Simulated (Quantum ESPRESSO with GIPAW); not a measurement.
# Chemical-shift anisotropy of ¹⁹F in CaZnF₄

CaZnF₄, tetragonal, space group I4₁/a (No. 88). The magnetic shielding tensors come from a GIPAW calculation (PBEsol, Quantum ESPRESSO), after the atoms had been relaxed in the given cell. The plot shows what the F site would give in a powder that doesn't spin, from the shielding tensor alone; couplings to other nuclei are left out, and 1.3 ppm of broadening is added. No reference line is used, so all values count from the isotropic shift.

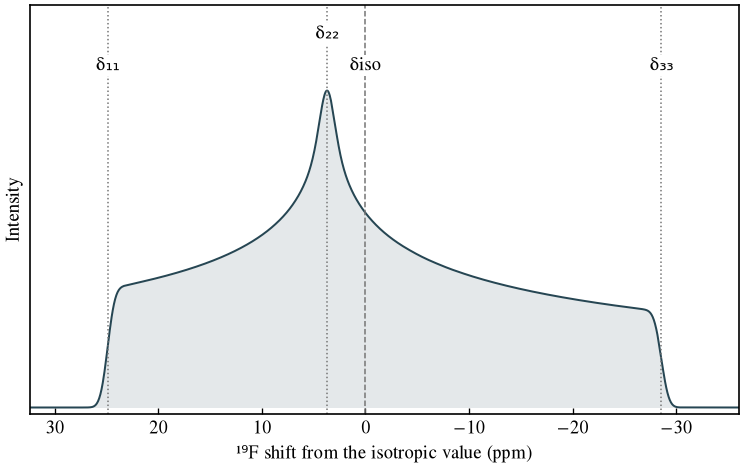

**At which shifts do the tensor's principal values lie?** 24.9, 3.7 and −28.6 ppm: the two ends and the peak between them.

**Where would the line stand under fast magic-angle spinning?** At zero, their mean.

**How large is the span?** 53.5 ppm.

Each F atom has one Zn and two Ca at 1.94 to 2.38 Å.

Measured cost of this study's runs, whether or not they are used above (PBEsol, CaZnF4, 12 atoms, k-mesh 4×4×4, cutoff 55 Ry), all on 4 MPI ranks of Arm Neoverse V1, shared host:

| program | run | wall time |
| --- | --- | --- |
| Quantum ESPRESSO's pw.x | SCF | 1.7 min |
| Quantum ESPRESSO's gipaw.x | NMR shieldings | 24 min |

Each time is that of one step. Some steps read the files of earlier runs, which need not all be listed here.

[This study's Quantum ESPRESSO runs used a patched development version (8.0dev).]
